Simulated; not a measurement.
# Sr4Si: from a guess to a relaxed structure

Where does this trial cell of Sr4Si go when cell and atoms are let free?

Method: DFT PBE, scalar-relativistic, plane waves, PAW.

### Step 1. Starting point

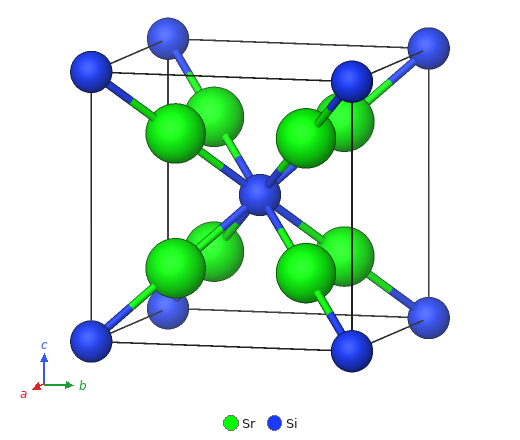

Start, viewed slightly off an axis; strontium green, silicon blue. Atoms on the faces are drawn again on the opposite ones. The cell drawn here is the conventional one.

As a file:

```xyz
5
Lattice="-3.2681 3.2681 3.2681 3.2681 -3.2681 3.2681 3.2681 3.2681 -3.2681" Properties=species:S:1:pos:R:3 pbc="T T T"
Sr    1.6341    1.6341   -1.6341
Sr    1.6341   -1.6341    1.6341
Sr   -1.6341    1.6341    1.6341
Sr    1.6341    1.6341    1.6341
Si    0.0000    0.0000    0.0000
```

The cell is invented: species swapped into a database cell of CrGa4 (Im-3m, No. 229), with Si on the Cr sites and Sr on the Ga sites. Lengths come from tabulated atomic sizes and are only a guess.

### Step 2. A first look at the guess

input.yaml

```yaml
crystal:
  lattice:
    - [-3.26811205, 3.26811205, 3.26811205]
    - [3.26811205, -3.26811205, 3.26811205]
    - [3.26811205, 3.26811205, -3.26811205]
  atoms:
    - { symbol: Sr, position: [0.0, 0.0, 0.5] }
    - { symbol: Sr, position: [0.0, 0.5, 0.0] }
    - { symbol: Sr, position: [0.5, 0.0, 0.0] }
    - { symbol: Sr, position: [0.5, 0.5, 0.5] }
    - { symbol: Si, position: [0.0, 0.0, 0.0] }
basis:
  ecutwfc: 420
kpoints:
  mp_grid: { grid: [4, 4, 4] }
hamiltonian:
  xc: pbe
scf:
  occupations: { method: gaussian, width: 0.1 }
  lower_state_search: "off"
output:
  forces: true
  stress: true
  eigenvalues: true
```

Started as:

```
> dft run input.yaml --threads 1 --pin off --max-ram 2048MiB --backend cpu --events-out ev --progress --plain --runs-dir out
```

Log, shortened:

```text
[...]
SCF converged after 6 iterations
Free energy (F): -14809.556735 eV
[...]
E sigma→0 (E₀):  -14809.553818 eV
Entropy (-TS):   -0.005835 eV (-1.167 meV/atom)
Fermi energy:    9.891013 eV
[...]
--- Forces (eV/Å), atoms counted from 1 ---
  atom   1  Sr    -0.00000000     0.00000000     0.00000000
  atom   2  Sr    -0.00000000     0.00000000    -0.00000000
  atom   3  Sr    -0.00000000     0.00000000     0.00000000
  atom   4  Sr    -0.00000000     0.00000000     0.00000000
  atom   5  Si    -0.00000000     0.00000000     0.00000000
[...]
--- Stress (GPa, compression-positive) ---
       17.701545      -0.000000      -0.000000
       -0.000000      17.701545       0.000000
       -0.000000      -0.000000      17.701545
  P = ⅓ Tr σ = 17.7015 GPa (177.015 kbar)
--- Band table (eV; the first three rows and the last of 8) ---
  k-point 0: bands = ["-25.9953", "-25.7393", "-25.7393", "-25.7393", "-8.5590", "-8.5590", "-8.5590", "-8.5336", "-8.5336", "-8.5336", "-7.5212", "-7.5212", "-7.5212", "-7.3168", "-7.3168", "-7.2069", "1.6742", "6.9055", "8.1993", "8.1993", "10.0162", "10.0162", "10.0162", "10.1663", [...]
[...]
```

Run time: 1 s. Hardware: 1 thread of Intel Xeon 6975P-C (Granite Rapids), shared host; peak memory 0.4 GiB.

From the probe: pressure 17.7 GPa, largest force 0.00 eV/Å, gap on this mesh none (metal). A cheap, loose relaxation comes first.

(Continued in part 2 of 3.)
